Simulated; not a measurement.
# Ionisation energy and size from Ni to Kr

Aim: how ionisation energy and size change along these elements, and how far this level of theory lands from NIST. Each species and its ion are run in their NIST ground configurations.

Program: a radial shooting solver on a logarithmic mesh, Libxc functionals. Level of theory: Dirac Kohn-Sham, PBEsol, spin-unpolarised, spherical densities, finite nucleus; open shells fill j = l - 1/2 first. These are calculated values, not measurements, unless marked.

**What was measured.**

NIST Atomic Spectra Database reports: ionisation energy of Ni 7.63988 eV; ionisation energy of Cu 7.72638 eV; ionisation energy of Zn 9.3942 eV; ionisation energy of Ga 5.9993 eV; ionisation energy of Ge 7.89944 eV; ionisation energy of As 9.78855 eV; ionisation energy of Se 9.75237 eV; ionisation energy of Br 11.8138 eV.

The runs below are set against these values where they give the same quantity.

### Step 1. The atom as given

| Quantity | Value |
| --- | --- |
| species | Ni, Cu, Zn, Ga, Ge, As, Se, Br, Kr |
| runs | 18, each species and its next ion |

In the logs a row gives level, spin channel, occupation and eigenvalue; Etot, Ekin, Encl (electron-nucleus), Eh (Hartree) and Exc are energies, all in hartree; err is the last residual, it the number of iterations.

### Step 2. Ni, [Ar] 3d8 4s2

Input:

```text
Z 28
configuration [Ar] 3d8 4s2
relativity Dirac
functional pbe_sol,pbe_sol
spin unpolarised
j_filling energy
nucleus finite rms 3.7757 fm
c 137.035999084
```

The log of the run:

```text
1s1/2   1   2.0000        -301.42621013
2s1/2   1   2.0000         -36.03188631
2p1/2   1   2.0000         -31.43959388
2p3/2   1   4.0000         -30.79805861
3s1/2   1   2.0000          -4.06902180
3p1/2   1   2.0000          -2.67161054
3p3/2   1   4.0000          -2.59037820
3d3/2   1   4.0000          -0.33168653
3d5/2   1   4.0000          -0.32289072
4s1/2   1   2.0000          -0.20802476
Etot -1519.2786940705817
Ekin 1543.6807992788745
Encl -3651.646243153221
Eh 650.636126253344
Exc -61.9493764495792
err 4.573846133743813e-09
it 15
```

Highest occupied level: 4s1/2 at -5.661 eV.

Sizes of the orbitals, from the radial functions (bohr):

| level | occupation | energy (eV) | <r> | outermost maximum (interpolated) | 90 % within | nodes |
| --- | --- | --- | --- | --- | --- | --- |
| 2p1/2 | 2 | -855.51 | 0.2132 | 0.163 | 0.350 | 0 |
| 2p3/2 | 4 | -838.06 | 0.2164 | 0.166 | 0.354 | 0 |
| 3s1/2 | 2 | -110.72 | 0.7406 | 0.640 | 1.11 | 2 |
| 3p1/2 | 2 | -72.698 | 0.7722 | 0.642 | 1.19 | 1 |
| 3p3/2 | 4 | -70.488 | 0.7824 | 0.650 | 1.21 | 1 |
| 3d3/2 | 4 | -9.026 | 1.007 | 0.627 | 1.78 | 0 |
| 3d5/2 | 4 | -8.786 | 1.015 | 0.630 | 1.80 | 0 |
| 4s1/2 | 2 | -5.661 | 2.795 | 2.24 | 4.30 | 3 |

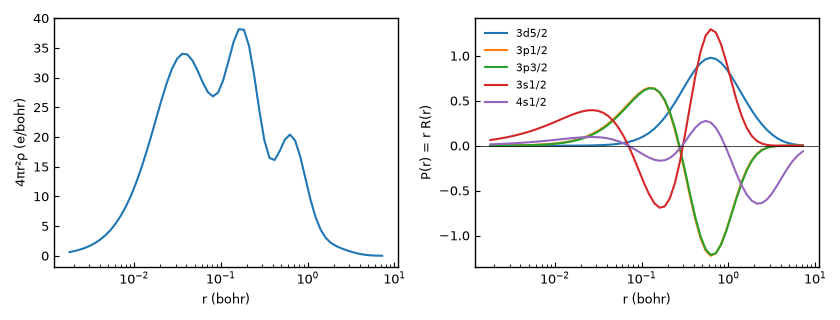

Left: shells in the radial density. Right: radial functions of the outer levels.

### Step 3. Ni⁺, [Ar] 3d9

Settings, as their differences from step 2:

```diff
@@ -1,3 +1,3 @@
 Z 28
-configuration [Ar] 3d8 4s2
+configuration [Ar] 3d9
 relativity Dirac
```

The log of the run:

```text
1s1/2   1   2.0000        -301.54967969
2s1/2   1   2.0000         -36.12351410
2p1/2   1   2.0000         -31.53448649
2p3/2   1   4.0000         -30.89262530
3s1/2   1   2.0000          -4.18802690
3p1/2   1   2.0000          -2.79585143
3p3/2   1   4.0000          -2.71593133
3d3/2   1   4.0000          -0.48028383
3d5/2   1   5.0000          -0.47214695
Etot -1519.0446886629538
Ekin 1543.4030254494219
Encl -3647.609237538904
Eh 647.1939065297875
Exc -62.03238310325929
err 2.2658299744700785e-09
it 17
```

Ionisation energy of Ni: 6.368 eV.

### Step 4. Cu, [Ar] 3d10 4s1

Input:

```text
Z 29
configuration [Ar] 3d10 4s1
relativity Dirac
functional pbe_sol,pbe_sol
spin unpolarised
j_filling energy
nucleus finite rms 3.8823 fm
c 137.035999084
```

The log of the run:

```text
1s1/2   1   2.0000        -324.88753570
2s1/2   1   2.0000         -38.99384430
2p1/2   1   2.0000         -34.17035159
2p3/2   1   4.0000         -33.41819945
3s1/2   1   2.0000          -4.20311822
3p1/2   1   2.0000          -2.70908718
3p3/2   1   4.0000          -2.61415505
3d3/2   1   4.0000          -0.19197207
3d5/2   1   6.0000          -0.18203948
4s1/2   1   1.0000          -0.16936409
Etot -1653.5355217402926
Ekin 1681.9996478630137
Encl -3987.3514975261146
Eh 718.0188072123997
Exc -66.20247928959134
err 4.713264056473904e-09
it 17
```

Highest occupied level: 4s1/2 at -4.609 eV.

### Step 5. Cu⁺, [Ar] 3d10

Settings, as their differences from step 4:

```diff
@@ -1,3 +1,3 @@
 Z 29
-configuration [Ar] 3d10 4s1
+configuration [Ar] 3d10
 relativity Dirac
```

The log of the run:

```text
1s1/2   1   2.0000        -325.20329325
2s1/2   1   2.0000         -39.29948572
2p1/2   1   2.0000         -34.47693231
2p3/2   1   4.0000         -33.72467836
3s1/2   1   2.0000          -4.51832339
3p1/2   1   2.0000          -3.02531766
3p3/2   1   4.0000          -2.93072669
3d3/2   1   4.0000          -0.50739805
3d5/2   1   6.0000          -0.49735224
Etot -1653.2376874717047
Ekin 1681.7009777783605
Encl -3977.9622232810752
Eh 709.0776589533596
Exc -66.0541009223495
err 2.8239954089642927e-09
it 17
```

Ionisation energy of Cu: 8.104 eV.

### Step 6. Zn, [Ar] 3d10 4s2

Input:

```text
Z 30
configuration [Ar] 3d10 4s2
relativity Dirac
functional pbe_sol,pbe_sol
spin unpolarised
j_filling energy
nucleus finite rms 3.9283 fm
c 137.035999084
```

The log of the run:

```text
1s1/2   1   2.0000        -349.65430177
2s1/2   1   2.0000         -42.51336947
2p1/2   1   2.0000         -37.45089619
2p3/2   1   4.0000         -36.57480355
3s1/2   1   2.0000          -4.73641558
3p1/2   1   2.0000          -3.13464375
3p3/2   1   4.0000          -3.02192511
3d3/2   1   4.0000          -0.38156801
3d5/2   1   6.0000          -0.36845458
4s1/2   1   2.0000          -0.22041583
Etot -1794.6573420411416
Ekin 1827.7867888897006
Encl -4331.243285429813
Eh 778.926517026332
Exc -70.12736252736134
err 3.536851587788665e-09
it 15
```

Highest occupied level: 4s1/2 at -5.998 eV.

### Step 7. Zn⁺, [Ar] 3d10 4s1

Settings, as their differences from step 6:

```diff
@@ -1,3 +1,3 @@
 Z 30
-configuration [Ar] 3d10 4s2
+configuration [Ar] 3d10 4s1
 relativity Dirac
```

The log of the run:

```text
1s1/2   1   2.0000        -350.01129812
2s1/2   1   2.0000         -42.86271128
2p1/2   1   2.0000         -37.80093159
2p3/2   1   4.0000         -36.92475723
3s1/2   1   2.0000          -5.09183281
3p1/2   1   2.0000          -3.49046754
3p3/2   1   4.0000          -3.37794225
3d3/2   1   4.0000          -0.73525586
3d5/2   1   6.0000          -0.72204493
4s1/2   1   1.0000          -0.51391492
Etot -1794.2935073879119
Ekin 1827.4280420697366
Encl -4320.32951725266
Eh 768.5260915695326
Exc -69.91812377452182
err 8.024042938633912e-10
it 16
```

E(Zn⁺) − E(Zn) = 9.900 eV.

### Step 8. Ga, [Ar] 3d10 4s2 4p1

Input:

```text
Z 31
configuration [Ar] 3d10 4s2 4p1
relativity Dirac
functional pbe_sol,pbe_sol
spin unpolarised
j_filling energy
nucleus finite rms 3.9973 fm
c 137.035999084
```

The log of the run:

```text
1s1/2   1   2.0000        -375.50565241
2s1/2   1   2.0000         -46.32777208
2p1/2   1   2.0000         -41.02265459
2p3/2   1   4.0000         -40.00773574
3s1/2   1   2.0000          -5.42630717
3p1/2   1   2.0000          -3.71261569
3p3/2   1   4.0000          -3.57927563
3d3/2   1   4.0000          -0.71161997
3d5/2   1   6.0000          -0.69464787
4s1/2   1   2.0000          -0.32756405
4p1/2   1   1.0000          -0.09609724
4p3/2   1   0.0000          -0.09177309
Etot -1942.5320971934352
Ekin 1980.8947191584239
Encl -4688.871568212077
Eh 839.4783628951445
Exc -74.03361103492637
err 3.972381722688058e-09
it 16
```

Highest occupied level: 4p1/2 at -2.615 eV.

### Step 9. Ga⁺, [Ar] 3d10 4s2

Settings, as their differences from step 8:

```diff
@@ -1,3 +1,3 @@
 Z 31
-configuration [Ar] 3d10 4s2 4p1
+configuration [Ar] 3d10 4s2
 relativity Dirac
```

The log of the run:

```text
1s1/2   1   2.0000        -375.81612342
2s1/2   1   2.0000         -46.63528781
2p1/2   1   2.0000         -41.33056543
2p3/2   1   4.0000         -40.31560335
3s1/2   1   2.0000          -5.73433554
3p1/2   1   2.0000          -4.02075681
3p3/2   1   4.0000          -3.88745777
3d3/2   1   4.0000          -1.01914397
3d5/2   1   6.0000          -1.00214052
4s1/2   1   2.0000          -0.60125312
Etot -1942.3204149863357
Ekin 1980.698253218567
Encl -4679.301693189735
Eh 830.1335262251689
Exc -73.85050124033712
err 2.6834944668560884e-09
it 15
```

Ionisation energy of Ga: 5.760 eV.

### Step 10. Ge, [Ar] 3d10 4s2 4p2

Input:

```text
Z 32
configuration [Ar] 3d10 4s2 4p2
relativity Dirac
functional pbe_sol,pbe_sol
spin unpolarised
j_filling energy
nucleus finite rms 4.0742 fm
c 137.035999084
```

The log of the run:

```text
1s1/2   1   2.0000        -402.34698624
2s1/2   1   2.0000         -50.34309006
2p1/2   1   2.0000         -44.79135171
2p3/2   1   4.0000         -43.62156387
3s1/2   1   2.0000          -6.17014850
3p1/2   1   2.0000          -4.34067331
3p3/2   1   4.0000          -4.18343986
3d3/2   1   4.0000          -1.08405545
3d5/2   1   6.0000          -1.06255145
4s1/2   1   2.0000          -0.42784348
4p1/2   1   2.0000          -0.14514199
4p3/2   1   0.0000          -0.13824368
Etot -2097.3897624760843
Ekin 2141.60574846491
Encl -5063.619977296551
Eh 902.6383886642816
Exc -78.013922308725
err 2.2047416045422713e-09
it 15
```

4p1/2 is the highest filled level (-3.950 eV).

### Step 11. Ge⁺, [Ar] 3d10 4s2 4p1

Settings, as their differences from step 10:

```diff
@@ -1,3 +1,3 @@
 Z 32
-configuration [Ar] 3d10 4s2 4p2
+configuration [Ar] 3d10 4s2 4p1
 relativity Dirac
```

The log of the run:

```text
1s1/2   1   2.0000        -402.68553576
2s1/2   1   2.0000         -50.67868767
2p1/2   1   2.0000         -45.12735075
2p3/2   1   4.0000         -43.95751572
3s1/2   1   2.0000          -6.50538438
3p1/2   1   2.0000          -4.67592721
3p3/2   1   4.0000          -4.51869809
3d3/2   1   4.0000          -1.41855376
3d5/2   1   6.0000          -1.39701762
4s1/2   1   2.0000          -0.72913373
4p1/2   1   1.0000          -0.41827971
4p3/2   1   0.0000          -0.40921344
Etot -2097.112591930677
Ekin 2141.3458422855833
Encl -5052.836664156682
Eh 892.1687306061045
Exc -77.79050066568291
err 2.526527233678505e-09
it 14
```

E(Ge⁺) − E(Ge) = 7.542 eV.

### Step 12. As, [Ar] 3d10 4s2 4p3

Input:

```text
Z 33
configuration [Ar] 3d10 4s2 4p3
relativity Dirac
functional pbe_sol,pbe_sol
spin unpolarised
j_filling energy
nucleus finite rms 4.0968 fm
c 137.035999084
```

The log of the run:

```text
1s1/2   1   2.0000        -430.18894037
2s1/2   1   2.0000         -54.56426353
2p1/2   1   2.0000         -48.76207529
2p3/2   1   4.0000         -47.42010259
3s1/2   1   2.0000          -6.97141840
3p1/2   1   2.0000          -5.02293587
3p3/2   1   4.0000          -4.83829111
3d3/2   1   4.0000          -1.50434596
3d5/2   1   6.0000          -1.47756292
4s1/2   1   2.0000          -0.52993073
4p1/2   1   2.0000          -0.19555526
4p3/2   1   1.0000          -0.18547942
Etot -2259.3230594492447
Ekin 2310.047826274871
Encl -5455.646703159671
Eh 968.3467270876955
Exc -82.07090965214022
err 6.1867181089962515e-09
it 14
```

4p3/2 is the highest filled level (-5.047 eV).

### Step 13. As⁺, [Ar] 3d10 4s2 4p2

Settings, as their differences from step 12:

```diff
@@ -1,3 +1,3 @@
 Z 33
-configuration [Ar] 3d10 4s2 4p3
+configuration [Ar] 3d10 4s2 4p2
 relativity Dirac
```

The log of the run:

```text
1s1/2   1   2.0000        -430.55038316
2s1/2   1   2.0000         -54.92308570
2p1/2   1   2.0000         -49.12130533
2p3/2   1   4.0000         -47.77928401
3s1/2   1   2.0000          -7.32915989
3p1/2   1   2.0000          -5.38066000
3p3/2   1   4.0000          -5.19599189
3d3/2   1   4.0000          -1.86139275
3d5/2   1   6.0000          -1.83457762
4s1/2   1   2.0000          -0.85519362
4p1/2   1   2.0000          -0.49595276
4p3/2   1   0.0000          -0.48358689
Etot -2258.992809800509
Ekin 2309.7561760671724
Encl -5443.776615548646
Eh 956.8419409365551
Exc -81.8143112555903
err 4.75299696636939e-09
it 14
```

Ionisation energy of As: 8.987 eV.

### Step 14. Se, [Ar] 3d10 4s2 4p4

Input:

```text
Z 34
configuration [Ar] 3d10 4s2 4p4
relativity Dirac
functional pbe_sol,pbe_sol
spin unpolarised
j_filling energy
nucleus finite rms 4.14 fm
c 137.035999084
```

The log of the run:

```text
1s1/2   1   2.0000        -459.03120421
2s1/2   1   2.0000         -58.98653129
2p1/2   1   2.0000         -52.93015955
2p3/2   1   4.0000         -51.39736578
3s1/2   1   2.0000          -7.82415470
3p1/2   1   2.0000          -5.75387791
3p3/2   1   4.0000          -5.53802537
3d3/2   1   4.0000          -1.96747575
3d5/2   1   6.0000          -1.93459252
4s1/2   1   2.0000          -0.63317719
4p1/2   1   2.0000          -0.24700180
4p3/2   1   2.0000          -0.23312778
Etot -2428.4411995167466
Ekin 2486.390371719162
Encl -5865.469237403622
Eh 1036.8521433628048
Exc -86.21447719509104
err 5.292560084072673e-09
it 14
```

The top filled level is 4p3/2, -6.344 eV.

### Step 15. Se⁺, [Ar] 3d10 4s2 4p3

Settings, as their differences from step 14:

```diff
@@ -1,3 +1,3 @@
 Z 34
-configuration [Ar] 3d10 4s2 4p4
+configuration [Ar] 3d10 4s2 4p3
 relativity Dirac
```

The log of the run:

```text
1s1/2   1   2.0000        -459.41996913
2s1/2   1   2.0000         -59.37247307
2p1/2   1   2.0000         -53.31654698
2p3/2   1   4.0000         -51.78369658
3s1/2   1   2.0000          -8.20841184
3p1/2   1   2.0000          -6.13809952
3p3/2   1   4.0000          -5.92220071
3d3/2   1   4.0000          -2.35105307
3d5/2   1   6.0000          -2.31813432
4s1/2   1   2.0000          -0.98426605
4p1/2   1   2.0000          -0.57499712
4p3/2   1   1.0000          -0.55863468
Etot -2428.049445189059
Ekin 2486.0402322410237
Encl -5852.308611410648
Eh 1024.141151610438
Exc -85.92221762987285
err 4.737668098528258e-09
it 14
```

E(Se⁺) − E(Se) = 10.660 eV.

### Step 16. Br, [Ar] 3d10 4s2 4p5

Input:

```text
Z 35
configuration [Ar] 3d10 4s2 4p5
relativity Dirac
functional pbe_sol,pbe_sol
spin unpolarised
j_filling energy
nucleus finite rms 4.1629 fm
c 137.035999084
```

The log of the run:

```text
1s1/2   1   2.0000        -488.87840977
2s1/2   1   2.0000         -63.60959835
2p1/2   1   2.0000         -57.29534823
2p3/2   1   4.0000         -55.55171653
3s1/2   1   2.0000          -8.72702953
3p1/2   1   2.0000          -6.53246229
3p3/2   1   4.0000          -6.28130532
3d3/2   1   4.0000          -2.47242235
3d5/2   1   6.0000          -2.43253841
4s1/2   1   2.0000          -0.73851209
4p1/2   1   2.0000          -0.30018449
4p3/2   1   3.0000          -0.28183441
Etot -2604.852991063796
Ekin 2670.798661915825
Encl -6293.479762313272
Eh 1108.2778533755013
Exc -90.44974404185052
err 4.023100340894212e-09
it 14
```

Highest occupied level: 4p3/2 at -7.669 eV.

### Step 17. Br⁺, [Ar] 3d10 4s2 4p4

Settings, as their differences from step 16:

```diff
@@ -1,3 +1,3 @@
 Z 35
-configuration [Ar] 3d10 4s2 4p5
+configuration [Ar] 3d10 4s2 4p4
 relativity Dirac
```

The log of the run:

```text
1s1/2   1   2.0000        -489.29386562
2s1/2   1   2.0000         -64.02200738
2p1/2   1   2.0000         -57.70824511
2p3/2   1   4.0000         -55.96454759
3s1/2   1   2.0000          -9.13718585
3p1/2   1   2.0000          -6.94258008
3p3/2   1   4.0000          -6.69135518
3d3/2   1   4.0000          -2.88195549
3d5/2   1   6.0000          -2.84203208
4s1/2   1   2.0000          -1.11467073
4p1/2   1   2.0000          -0.65447076
4p3/2   1   2.0000          -0.63340447
Etot -2604.3993778603544
Ekin 2670.3896802123254
Encl -6278.996806514548
Eh 1094.3306260091488
Exc -90.12287756728084
err 3.1651221548871264e-09
it 14
```

Ionisation energy of Br: 12.343 eV.

### Step 18. Kr, [Kr]

Input:

```text
Z 36
configuration [Kr]
relativity Dirac
functional pbe_sol,pbe_sol
spin unpolarised
j_filling energy
nucleus finite rms 4.1884 fm
c 137.035999084
```

The log of the run:

```text
1s1/2   1   2.0000        -519.73552327
2s1/2   1   2.0000         -68.43369686
2p1/2   1   2.0000         -61.85790733
2p3/2   1   4.0000         -59.88198063
3s1/2   1   2.0000          -9.67926074
3p1/2   1   2.0000          -7.35810726
3p3/2   1   4.0000          -7.06722688
3d3/2   1   4.0000          -3.01841140
3d5/2   1   6.0000          -2.97054346
4s1/2   1   2.0000          -0.84647742
4p1/2   1   2.0000          -0.35547834
4p3/2   1   4.0000          -0.33191159
Etot -2788.669110379448
Ekin 2863.441510847053
Encl -6740.067802271135
Eh 1182.7379455828284
Exc -94.78076453819398
err 2.1702345944830387e-09
it 14
```

4p3/2 is the highest filled level (-9.032 eV).

### Step 19. Kr⁺, [Ar] 3d10 4s2 4p5

Settings, as their differences from step 18:

```diff
@@ -1,3 +1,3 @@
 Z 36
-configuration [Kr]
+configuration [Ar] 3d10 4s2 4p5
 relativity Dirac
```

The log of the run:

```text
1s1/2   1   2.0000        -520.17710113
2s1/2   1   2.0000         -68.87199296
2p1/2   1   2.0000         -62.29673618
2p3/2   1   4.0000         -60.32073341
3s1/2   1   2.0000         -10.11476449
3p1/2   1   2.0000          -7.79357984
3p3/2   1   4.0000          -7.50261030
3d3/2   1   4.0000          -3.45337170
3d5/2   1   6.0000          -3.40545993
4s1/2   1   2.0000          -1.24708918
4p1/2   1   2.0000          -0.73511917
4p3/2   1   3.0000          -0.70858456
Etot -2788.1527740679912
Ekin 2862.9728292249747
Encl -6724.2300220264615
Eh 1167.5243807211396
Exc -94.41996198764394
err 1.893510719670806e-09
it 14
```

Ionisation energy of Kr: 14.050 eV.

### Step 20. Summary of results

| species | configuration | Δ-SCF (eV) | NIST (eV) | −ε(HOMO) (eV) | its level | widest level | its <r> (bohr) |
| --- | --- | --- | --- | --- | --- | --- | --- |
| Ni | [Ar] 3d8 4s2 | 6.368 | 7.640 (exp.) | 5.661 | 4s1/2 | 4s1/2 | 2.80 |
| Cu | [Ar] 3d10 4s1 | 8.104 | 7.726 (exp.) | 4.609 | 4s1/2 | 4s1/2 | 2.92 |
| Zn | [Ar] 3d10 4s2 | 9.900 | 9.394 (exp.) | 5.998 | 4s1/2 | 4s1/2 | 2.64 |
| Ga | [Ar] 3d10 4s2 4p1 | 5.760 | 5.999 (exp.) | 2.615 | 4p1/2 | 4p1/2 | 3.35 |
| Ge | [Ar] 3d10 4s2 4p2 | 7.542 | 7.899 (exp.) | 3.950 | 4p1/2 | 4p1/2 | 2.85 |
| As | [Ar] 3d10 4s2 4p3 | 8.987 | 9.789 (exp.) | 5.047 | 4p3/2 | 4p3/2 | 2.57 |
| Se | [Ar] 3d10 4s2 4p4 | 10.660 | 9.752 (exp.) | 6.344 | 4p3/2 | 4p3/2 | 2.32 |
| Br | [Ar] 3d10 4s2 4p5 | 12.343 | 11.814 (exp.) | 7.669 | 4p3/2 | 4p3/2 | 2.12 |
| Kr | [Kr] | 14.050 | 14.000 (exp.) | 9.032 | 4p3/2 | 4p3/2 | 1.96 |

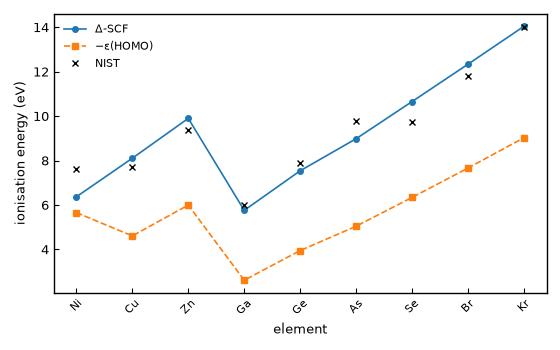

Computed and tabulated ionisation energies along the set.

**Reading.** Reference values: NIST Atomic Spectra Database, measured. By these runs, which need not match the measured order, Kr holds its electron most tightly (14.050 eV) and Ga least (5.760 eV); the widest outer orbital is the 4p1/2 of Ga. Against the measured or semi-empirical entries the Δ-SCF values err by -1.0 % on average (signed), at worst -16.7 % (Ni). Spin polarisation and multiplet splitting are left out, so open shells lie too high by an amount that depends on their filling.

Run times: 18 timed runs behind this needed 0.12 to 0.16 s of wall time each (median 0.13 s), on one thread (processor not recorded).
